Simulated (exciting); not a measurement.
# Nb (P-1) in exciting: reference runs

Reference runs on Nb: the cell as given.

Program: exciting sodium. These are calculated values, not measurements. Logs are shortened: lines on timing, memory, paths and dates and some standing lists are left out, and cuts for length are marked.

### 1 Starting point

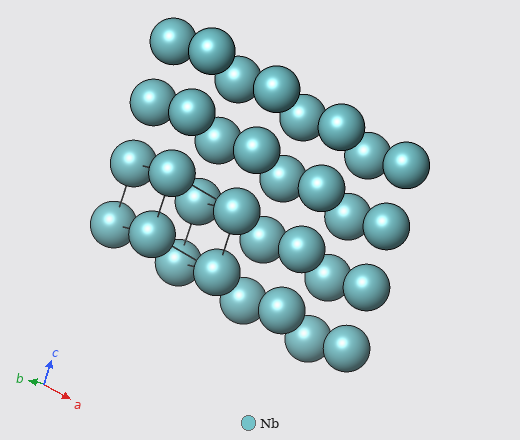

The structure, seen slightly off an axis (niobium teal).

This isn't the form of Nb at room conditions, which is bcc.

### 2 Single point, PBEsol

Input file input.xml:

```xml
<input>
  <title>Nb</title>
  <structure speciespath="./" tshift="false">
    <crystal scale="1">
      <basevect>-2.748773643366 3.025300989943 3.075154194987</basevect>
      <basevect>3.059486872530 -3.745109916238 4.105676350447</basevect>
      <basevect>2.302252014823 3.298588287695 -3.794963121282</basevect>
    </crystal>
    <species speciesfile="Nb.xml" rmt="2.3">
      <atom coord="0.000000000000 0.000000000000 0.000000000000"/>
    </species>
  </structure>
  <groundstate do="fromscratch" ngridk="12 11 13" rgkmax="9" gmaxvr="14" lmaxapw="10" lmaxmat="10" lmaxvr="8" xctype="GGA_PBE_SOL" stype="Fermi Dirac" swidth="0.00183747" nempty="12" ValenceRelativity="iora*" epsengy="1e-05" epspot="1e-05" maxscl="60" tforce="true" outputlevel="normal"/>
  <properties>
    <chargedensityplot>
      <plot3d>
        <box grid="14 17 15">
          <origin coord="0 0 0"/>
          <point coord="1 0 0"/>
          <point coord="0 1 0"/>
          <point coord="0 0 1"/>
        </box>
      </plot3d>
    </chargedensityplot>
    <elfplot>
      <plot3d>
        <box grid="14 17 15">
          <origin coord="0 0 0"/>
          <point coord="1 0 0"/>
          <point coord="0 1 0"/>
          <point coord="0 0 1"/>
        </box>
      </plot3d>
    </elfplot>
    <exccplot>
      <plot3d>
        <box grid="14 17 15">
          <origin coord="0 0 0"/>
          <point coord="1 0 0"/>
          <point coord="0 1 0"/>
          <point coord="0 0 1"/>
        </box>
      </plot3d>
    </exccplot>
  </properties>
</input>
```

Potentials or basis: all-electron LAPW+lo, shipped species files, valence relativity iora*.

The run is started by

```sh
OMP_NUM_THREADS=1 exciting_smp
```

INFO.OUT:

```text
================================================================================
EXCITING SODIUM started
[... 10 lines left out ...]

 Lattice vectors (cartesian) :
     -2.7487736434      3.0253009899      3.0751541950
      3.0594868725     -3.7451099162      4.1056763504
      2.3022520148      3.2985882877     -3.7949631213

 Reciprocal lattice vectors (cartesian) :
      0.0352284327      1.1081158388      0.9845478172
      1.1376631406      0.1763328311      0.8434434188
      1.2593559835      1.0887042832      0.0546399883

 Unit cell volume                           :     119.4300811619
 Brillouin zone volume                      :       2.0769492161

 Species :    1 (Nb)
     parameters loaded from                 :    Nb.xml
     name                                   :    niobium
     nuclear charge                         :     -41.00000000
     electronic charge                      :      41.00000000
     atomic mass                            :  169357.97030000
     muffin-tin radius                      :       2.30000000
     # of radial points in muffin-tin       :     400

     atomic positions (lattice) :
       1 :   0.00000000  0.00000000  0.00000000

 Total number of atoms per unit cell        :       1

 Spin treatment                             :    spin-unpolarised

 Number of Bravais lattice symmetries       :       2
 Number of crystal symmetries               :       2

 k-point grid                               :      12   11   13
 Total number of k-points                   :     859
 k-point set is reduced with crystal symmetries

 R^MT_min * |G+k|_max (rgkmax)              :       9.00000000
 Species with R^MT_min                      :       1 (Nb)
 Maximum |G+k| for APW functions            :       3.91304348
 Maximum |G| for potential and density      :      14.00000000

 G-vector grid sizes                        :      24    30    25
 Total number of G-vectors                  :    5509

 Maximum angular momentum used for
     APW functions                          :      10
     computing H and O matrix elements      :      10
     potential and density                  :       8
     inner part of muffin-tin               :       2

 Total nuclear charge                       :     -41.00000000
 Total electronic charge                    :      41.00000000
 Total core charge                          :      28.00000000
 Total valence charge                       :      13.00000000

 Number of empty states                     :      12
 Total number of valence states             :      19

 Maximum Hamiltonian size                   :     143
 Maximum number of plane-waves              :     130
 Total number of local-orbitals             :      13

 Exchange-correlation type                  :      22
     PBEsol, Phys. Rev. Lett. 100, 136406 (2008)
     Generalised gradient approximation (GGA)

 Smearing scheme                            :    Fermi-Dirac
 Smearing width                             :       0.00183747

[... 17 lines left out ...]
+ SCF iteration number :    1                                                  +
++++++++++++++++++++++++++++++++++++++++++++++++++++++++++++++++++++++++++++++++
 Total energy                               :     -3812.57379383
 _______________________________________________________________
 Fermi energy                               :         0.47291238
 Kinetic energy                             :      3955.25501644
 Coulomb energy                             :     -7650.96826030
 Exchange energy                            :      -114.44794052
 Correlation energy                         :        -2.41260945

 DOS at Fermi energy (states/Ha/cell)       :        26.43255786

 Electron charges :
     core                                   :        28.00000000
     core leakage                           :         0.00000968
     valence                                :        13.00000000
     interstitial                           :         2.58829071
     charge in muffin-tin spheres :
                  atom     1    Nb          :        38.41170929
     total charge in muffin-tins            :        38.41170929
     total charge                           :        41.00000000

++++++++++++++++++++++++++++++++++++++++++++++++++++++++++++++++++++++++++++++++
+ SCF iteration number :    2                                                  +
++++++++++++++++++++++++++++++++++++++++++++++++++++++++++++++++++++++++++++++++
 Total energy                               :     -3815.62067461
 _______________________________________________________________
 Fermi energy                               :         0.46816337
 Kinetic energy                             :      3953.49196006
 Coulomb energy                             :     -7652.17960428
 Exchange energy                            :      -114.52025513
 Correlation energy                         :        -2.41277526

 DOS at Fermi energy (states/Ha/cell)       :        26.30127016

 Electron charges :
     core                                   :        28.00000000
     core leakage                           :         0.00000938
     valence                                :        13.00000000
     interstitial                           :         2.53094169
     charge in muffin-tin spheres :
                  atom     1    Nb          :        38.46905831
     total charge in muffin-tins            :        38.46905831
     total charge                           :        41.00000000

 RMS change in effective potential (target) :  0.508774E-01  ( 0.100000E-04)
 Absolute change in total energy   (target) :   3.04688      ( 0.100000E-04)
 Charge distance                   (target) :  0.362483E-02  ( 0.100000E-04)
 Abs. change in max-nonIBS-force   (target) :   0.00000      ( 0.500000E-04)

++++++++++++++++++++++++++++++++++++++++++++++++++++++++++++++++++++++++++++++++
+ SCF iteration number :    3                                                  +
++++++++++++++++++++++++++++++++++++++++++++++++++++++++++++++++++++++++++++++++
 Total energy                               :     -3817.28446084
 _______________________________________________________________
 Fermi energy                               :         0.46554583
 Kinetic energy                             :      3952.47982548
 Coulomb energy                             :     -7652.79088738
 Exchange energy                            :      -114.56055195
 Correlation energy                         :        -2.41284699

 DOS at Fermi energy (states/Ha/cell)       :        25.81102703

 Electron charges :
     core                                   :        28.00000000
     core leakage                           :         0.00000923
     valence                                :        13.00000000
     interstitial                           :         2.49590039
     charge in muffin-tin spheres :
                  atom     1    Nb          :        38.50409961
     total charge in muffin-tins            :        38.50409961
     total charge                           :        41.00000000
[... 185 lines left out ...]
 DOS at Fermi energy (states/Ha/cell)       :        25.81159176

 Electron charges :
     core                                   :        28.00000000
     core leakage                           :         0.00000917
     valence                                :        13.00000000
     interstitial                           :         2.45772444
     charge in muffin-tin spheres :
                  atom     1    Nb          :        38.54227556
     total charge in muffin-tins            :        38.54227556
     total charge                           :        41.00000000

 RMS change in effective potential (target) :  0.132250E-07  ( 0.100000E-04)
 Absolute change in total energy   (target) :  0.326254E-05  ( 0.100000E-04)
 Charge distance                   (target) :  0.340150E-07  ( 0.100000E-04)
 Abs. change in max-nonIBS-force   (target) :   0.00000      ( 0.500000E-04)

++++++++++++++++++++++++++++++++++++++++++++++++++++++++++++++++++++++++++++++++
+ SCF iteration number :   11                                                  +
++++++++++++++++++++++++++++++++++++++++++++++++++++++++++++++++++++++++++++++++
 Total energy                               :     -3818.37233069
 _______________________________________________________________
 Fermi energy                               :         0.46461448
 Kinetic energy                             :      3951.66385968
 Coulomb energy                             :     -7653.03246248
 Exchange energy                            :      -114.59089160
 Correlation energy                         :        -2.41283628

 DOS at Fermi energy (states/Ha/cell)       :        25.81159203

 Electron charges :
     core                                   :        28.00000000
     core leakage                           :         0.00000917
     valence                                :        13.00000000
     interstitial                           :         2.45772442
     charge in muffin-tin spheres :
                  atom     1    Nb          :        38.54227558
     total charge in muffin-tins            :        38.54227558
     total charge                           :        41.00000000

 RMS change in effective potential (target) :  0.174609E-08  ( 0.100000E-04)
 Absolute change in total energy   (target) :  0.116169E-05  ( 0.100000E-04)
 Charge distance                   (target) :  0.321815E-08  ( 0.100000E-04)
 Abs. change in max-nonIBS-force   (target) :   0.00000      ( 0.500000E-04)

++++++++++++++++++++++++++++++++++++++++++++++++++++++++++++++++++++++++++++++++
| Convergency criteria checked for the last 2 iterations                       +
| Convergence targets achieved. Performing final SCF iteration                 +
++++++++++++++++++++++++++++++++++++++++++++++++++++++++++++++++++++++++++++++++
 Total energy                               :     -3818.37233068
 _______________________________________________________________
 Fermi energy                               :         0.46461448
 Kinetic energy                             :      3951.66385968
 Coulomb energy                             :     -7653.03246248
 Exchange energy                            :      -114.59089160
 Correlation energy                         :        -2.41283628

 DOS at Fermi energy (states/Ha/cell)       :        25.81159210

 Electron charges :
     core                                   :        28.00000000
     core leakage                           :         0.00000917
     valence                                :        13.00000000
     interstitial                           :         2.45772442
     charge in muffin-tin spheres :
                  atom     1    Nb          :        38.54227558
     total charge in muffin-tins            :        38.54227558
     total charge                           :        41.00000000

++++++++++++++++++++++++++++++++++++++++++++++++++++++++++++++++++++++++++++++++
+ Self-consistent loop stopped                                                 +
++++++++++++++++++++++++++++++++++++++++++++++++++++++++++++++++++++++++++++++++
 STATE.OUT is written

--------------------------------------------------------------------------------
- Writing atomic positions and forces                                          -
--------------------------------------------------------------------------------

 Atomic positions (lattice) :
 atom     1  Nb  :     0.00000000    0.00000000    0.00000000

 Total atomic forces including IBS (cartesian) :
 atom     1  Nb  :     0.00000000    0.00000000    0.00000000

 Atomic force components including IBS (cartesian) :
 atom     1  Nb  :     0.00000000    0.00000000    0.00000000   HF force
                 :     0.00000000    0.00000000    0.00000000   core correction
                 :     0.00000000    0.00000000    0.00000000   IBS correction

********************************************************************************
[... 7 lines left out ...]
| EXCITING SODIUM stopped                                                      =
================================================================================
```

Run time: 7.6 min. Hardware: 1 thread of Arm Neoverse N1, shared host; peak memory 0.1 GiB.

What came out:

| Property | Result |
| --- | --- |
| Free energy | -103903.2123 eV |
| Band gap on the k mesh | none (metal or under the smearing width) |
| All electrons inside the program's atomic spheres | Nb 38.54 (radii Nb 2.3 bohr) |

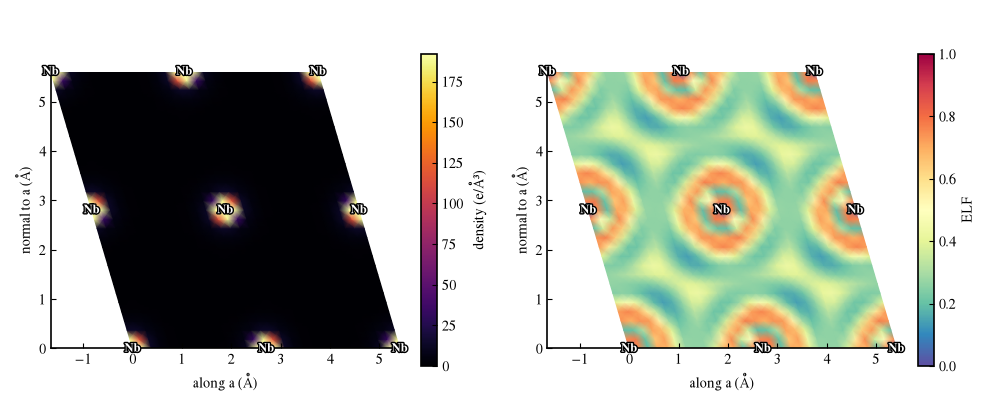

Density (left) and ELF (right) in the ac plane at y = 0.000 (fractional), which holds Nb. Only atoms in the plane are labelled; the density scale stops at 191.92 e/Å³.

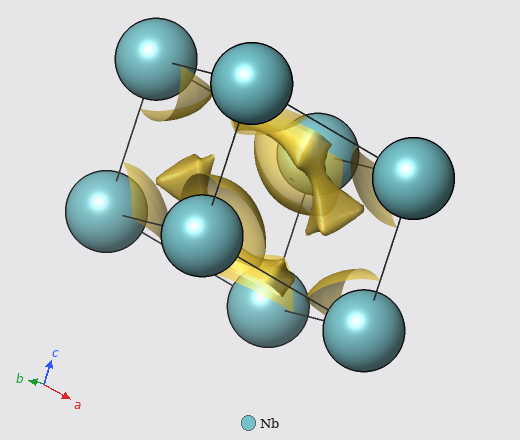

Surface of ELF = 0.43, just under the lower of the main maxima, in one cell; it is cut at the cell's faces.

Maxima of ELF: 0.49 between the atoms, 1.8 Å from Nb.

Caveat: the log's total energy holds no entropy term; the free energy is that total less TS from the occupations.
